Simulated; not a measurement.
## Run report: Y, single-point calculation

- system: Y (P6₃/mmc, 4 atoms in the cell)
- method: DFT, PBE, plane waves, PAW, no spin polarisation

The structure derives from a Materials Project entry. Figures and captions count atoms from 1; the log counts them from 0 in places.

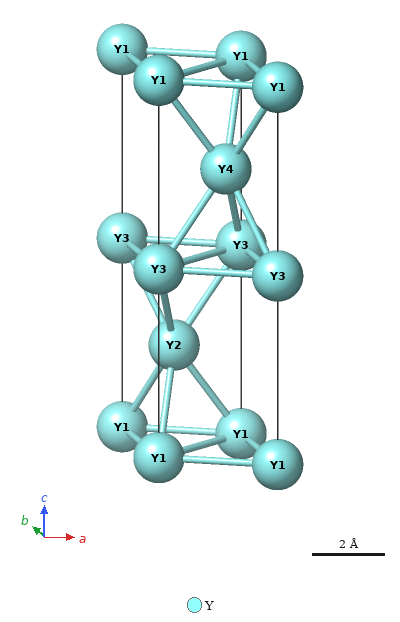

Figure 1. The input geometry (ball-and-stick view of the cell of the calculation, seen slightly off an axis; atoms are numbered from 1 in the order of the input). Near neighbours in the crystal (not all of them lie inside the picture): Y has 12 Y at 3.35 to 3.38 Å.

The input
```yaml
crystal:
  lattice:
    - [3.3823372749, 0.0, 0.0]
    - [-1.6911686375, 2.9291900042, 0.0]
    - [0.0, 0.0, 10.8885583948]
  atoms:
    - { symbol: "Y", position: [0.0, 0.0, 0.0] }
    - { symbol: "Y", position: [0.3333333333, 0.6666666667, 0.25] }
    - { symbol: "Y", position: [0.0, 0.0, 0.5] }
    - { symbol: "Y", position: [0.6666666667, 0.3333333333, 0.75] }
basis:
  ecutwfc: 420
kpoints:
  mp_grid: { grid: [18, 18, 6] }
hamiltonian:
  xc: pbe
scf:
  occupations: { method: gaussian, width: 0.1 }
  lower_state_search: light
  n_extra_bands: 32
output:
  forces: true
  eigenvalues: true
  stress: true
```

Hardware: 1 thread of Arm Neoverse V2, 24 GiB of memory available, shared host.

Run as:
```bash
dft run input.yaml --threads 1 --pin off --max-ram 2560MiB --backend cpu --events-out ev --progress --plain --runs-dir out
```

What the program printed
```
scf.n_extra_bands = 32 over 22 filled bands (N_el = 44.0): the run solves 54 bands
Engine: dft, aarch64-unknown-linux-gnu
Pseudopotentials: kind: paw
Pseudopotential: Y, paw, valence charge 11, recommended cutoff 420 eV (normal), Y.paw
Functional definition: PBE
  parameter kappa = 0.804
  parameter beta = 0.06672455060314922
  exchange = pbe_x(kappa = kappa, mu = beta*pi^2/3)
  correlation = pbe_c(beta = beta)
Crystal: 4 atoms, lattice volume = 107.878 Å³
Basis set: ecut = 420 eV, 2137 PW (Γ), exchange–correlation on 48×48×150 points (8 copies of the dense FFT grid, shifted against one another)
Bands: 54, of which v1, the nominal top of the filled ones, is band 22 counted from 1 (21 counted from 0)
Symmetry: 24 space group operations
Space group: P63/mmc (ITA 194), of the structure as read, at distance tolerance 4.8e-5 Å
k-points: 148 of 1944
Non-local potential: Y, projectors of the file, l = 0: 3, l = 1: 2, l = 2: 2, l = 3: 1
PAW form: soft (Blöchl's): semilocal exchange-correlation on the pseudo side does not see the compensation charge
PAW one-centre angular grid: Y, 590 points (default); XC on 64 Gauss nodes
Initial density: superposition of atomic densities (neutral atoms: chi_scale 0, normalization atom), corrected by the library's trained network
Initial wavefunctions: pseudopotential atomic-orbital guess
Functional: x = pbe(κ = 0.804, μ = 0.2195149727645171), c = pbe(β = 0.06672455060314922)
SCF iter   1: F=—  HF=-15394.068091 eV  |F-HF|=—  |Δ(HF+E_count)|=         —  Δρ=1.66e-3  dr2=2.39e-3  ethr=1.77e-3  ⟨swp⟩=5.0  Hψ=31523  notcnv=0  defer=1953
preconditioner: auto → Kerker (q_TF=auto, 2.350 Å⁻¹)  [metal: Δε(μ)=0.003 eV  Ē_g=8.852 eV  σ=0.100 eV  W_gap=0.02  n_scr=26 (ndim 8)  ℏωp=12.4 eV  f_vac=0.000  D(μ)=4.71/eV (n_scr^D=50)]
SCF iter   2: F=—  HF=-15394.067351 eV  |F-HF|=—  |Δ(HF+E_count)|=   7.41e-4  Δρ=1.04e-3  dr2=9.94e-4  ethr=5.43e-6  ⟨swp⟩=2.0  Hψ=11350  notcnv=0  defer=2182
SCF iter   3: F=—  HF=-15394.067490 eV  |F-HF|=—  |Δ(HF+E_count)|=   1.40e-4  Δρ=2.37e-4  dr2=6.46e-5  ethr=2.26e-6  ⟨swp⟩=2.4  Hψ=5150  notcnv=0  defer=2182
SCF iter   4: F=—  HF=-15394.067480 eV  |F-HF|=—  |Δ(HF+E_count)|=   1.06e-5  Δρ=1.14e-4  dr2=1.05e-5  ethr=1.47e-7  ⟨swp⟩=2.1  Hψ=6334  notcnv=0  defer=2182
iter 5 did not close the SCF: its close was put off for the readings that it lacked (scf_convergence_deferred on its scf_iter line)
SCF iter   5: F=-15394.067476 eV  HF=-15394.067475 eV  |F-HF|=4.98e-8  |Δ(HF+E_count)|=   4.20e-6  Δρ=1.04e-5  dr2=5.46e-8  ethr=2.39e-8  ⟨swp⟩=2.0  Hψ=7097  notcnv=0  defer=2182
SCF iter   6: F=-15394.067476 eV  HF=-15394.067476 eV  |F-HF|=4.37e-11  |Δ(HF+E_count)|=   5.89e-8  Δρ=1.86e-6  dr2=2.18e-9  ethr=1.24e-10  ⟨swp⟩=10.0  Hψ=45095  notcnv=0
SCF 1 converged in 6 iterations: F = -15394.067476 eV  dr2 = 2.18e-9
  greatest PAW one-centre occupation: 0.994 electrons in one spin orbital (limit 2), on the Y atom at site 3 (counted from 0), in its partial waves of l = 0
SCF converged after 6 iterations
Free energy (F): -15394.067476 eV
Harris-Foulkes:  -15394.067476 eV  (|F-HF|=4.37e-11)
Internal energy: -15394.043925 eV  (E = F + TS)
E sigma→0 (E₀):  -15394.055701 eV
Entropy (-TS):   -0.023550 eV (-5.888 meV/atom)
Fermi energy:    11.783710 eV
--- Per-component energies (eV) ---
  E_band       = -366.653174
  E_kinetic    = 1234.479466
  E_local      = -2163.300585  (includes V_loc(G=0)·N_el)
  E_nonlocal   = 203.170180
  E_hartree    = 687.987149
  E_xc         = -697.893784
  E_vxc        = -802.578081  (∫ρ·V_xc dr)
  E_paw        = -11302.453830  (= ΣΔE_a)
  E_vpaw       = -214.397183  (= ΣTr[D̂ρ^β])
  E_aug_tail   = 0.000012  (compensation charges beyond the density's cutoff)
  E_ewald      = -3356.032534
  E_smearing   = -0.023550  (= −TS)
  E_closure    = 0.000000  (closes the sum)
  Σ components = -15394.067476   (vs F -15394.067476, Δ=0.00e0)
--- Forces (eV/Å), atoms counted from 1 ---
  atom   1  Y      0.00000000    -0.00000000    -0.00000000
  atom   2  Y      0.00000000     0.00000000     0.00000000
  atom   3  Y      0.00000000     0.00000000     0.00000000
  atom   4  Y     -0.00000000    -0.00000000     0.00000000
  max |Σ_I F_I| component: 6.94e-18 eV/Å
--- Stress (GPa, compression-positive) ---
        9.779338       0.000000       0.000000
        0.000000       9.779338       0.000000
        0.000000       0.000000       9.842376
  P = ⅓ Tr σ = 9.8004 GPa (98.004 kbar)
--- Band table (eV; the first three rows and the last of 148) ---
  k-point 0: bands = ["-30.4366", "-30.3643", "-30.3559", "-30.2821", "-11.0091", "-10.5005", "-10.4958", "-10.1005", "-10.1005", "-10.0377", "-10.0377", "-10.0225", "-10.0225", "-9.9585", "-9.9585", "-9.9414", "6.8869", "8.4977", "8.5141", "9.6044", "12.6398", "12.6997", "13.1952", "13.5316", "13.5316", "13.6072", "13.6072", "13.8713", "14.0695", "14.0695", "14.2055", "14.2055", "15.5662", "15.5662", "16.1548", "16.1548", "17.0180", "17.0180", "17.9234", "17.9234", "20.7225", "21.1007", "21.1717", "22.9099", "22.9177", "23.5827", "24.0052", "25.2021", "25.2021", "25.4721", "25.4721", "25.4875", "28.9040", "28.9040"]
  k-point 1: bands = ["-30.4341", "-30.3805", "-30.3397", "-30.2848", "-10.9924", "-10.6343", "-10.3589", "-10.0981", "-10.0981", "-10.0498", "-10.0498", "-10.0103", "-10.0103", "-9.9612", "-9.9609", "-9.9609", "6.9419", "8.0930", "8.8938", "9.5905", "12.5615", "12.8738", "13.1215", "13.5527", "13.5527", "13.6287", "13.6287", "13.8107", "14.0303", "14.0303", "14.1596", "14.1596", "15.6342", "15.6342", "16.1653", "16.1653", "17.0387", "17.0387", "17.8438", "17.8438", "20.7830", "21.0193", "21.4396", "22.5562", "22.5971", "24.0547", "24.3604", "25.1165", "25.3325", "25.3325", "25.6336", "25.6336", "27.9968", "27.9968"]
  k-point 2: bands = ["-30.4265", "-30.3987", "-30.3211", "-30.2926", "-10.9429", "-10.7587", "-10.2263", "-10.0912", "-10.0912", "-10.0660", "-10.0660", "-10.0191", "-9.9938", "-9.9938", "-9.9680", "-9.9680", "7.1036", "7.7002", "9.2087", "9.5387", "12.5830", "12.9364", "13.1297", "13.6104", "13.6104", "13.6423", "13.6765", "13.6765", "13.9536", "13.9536", "14.0515", "14.0515", "15.8023", "15.8023", "16.1324", "16.1324", "17.1469", "17.1469", "17.6346", "17.6346", "20.9604", "21.1431", "21.5399", "21.9889", "22.6161", "24.1520", "24.7487", "25.0467", "25.7088", "25.7088", "26.0866", "26.0866", "27.1060", "27.1060"]
  k-point 147: bands = ["-30.2605", "-30.2605", "-30.2523", "-30.2523", "-10.7564", "-10.7564", "-10.6983", "-10.6983", "-10.5726", "-10.5726", "-10.5141", "-10.5141", "-10.2074", "-10.2074", "-10.2007", "-10.2007", "10.8657", "10.8657", "11.2813", "11.2813", "11.3543", "11.3543", "11.3891", "11.3891", "12.6747", "12.6747", "12.7057", "12.7057", "14.6903", "14.6903", "15.6895", "15.6895", "17.3806", "17.3806", "17.5313", "17.5313", "18.9359", "18.9359", "19.9087", "19.9087", "20.0437", "20.0437", "22.8839", "22.8839", "23.0561", "23.0561", "23.3450", "23.3450", "25.4453", "25.4453", "25.5329", "25.5329", "25.9171", "25.9171"]
```

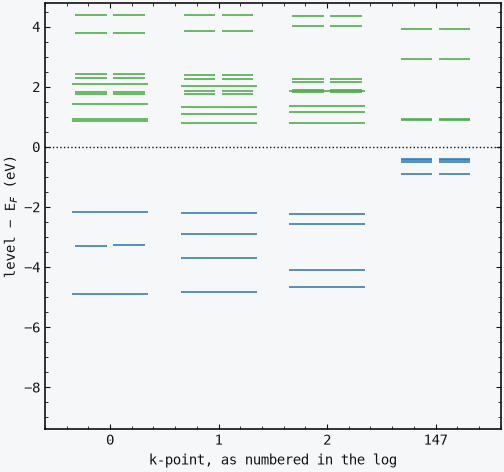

Figure 2. Kohn–Sham levels near the Fermi level (dotted) at the few k-points that the log prints; levels within 0.02 eV of each other stand side by side. The system is metallic on the full mesh.

Key numbers

```tsv
quantity	value
outcome	converged
space group (tolerance 0.01 Å)	P6₃/mmc (194)
electrons treated	44
free energy	−15394.0675 eV
Fermi energy	11.784 eV
gap on the k-point mesh	none (metallic)
pressure	9.80 GPa
largest force (length of the vector)	under 0.001 eV/Å
wall time	24 s
peak memory	0.78 GiB
```

Remarks

Settings chosen away from the usual ones: scf.lower_state_search set to light; scf.n_extra_bands set to 32. The cell is under a pressure of 9.8 GPa at this level, so it is not at its equilibrium volume.
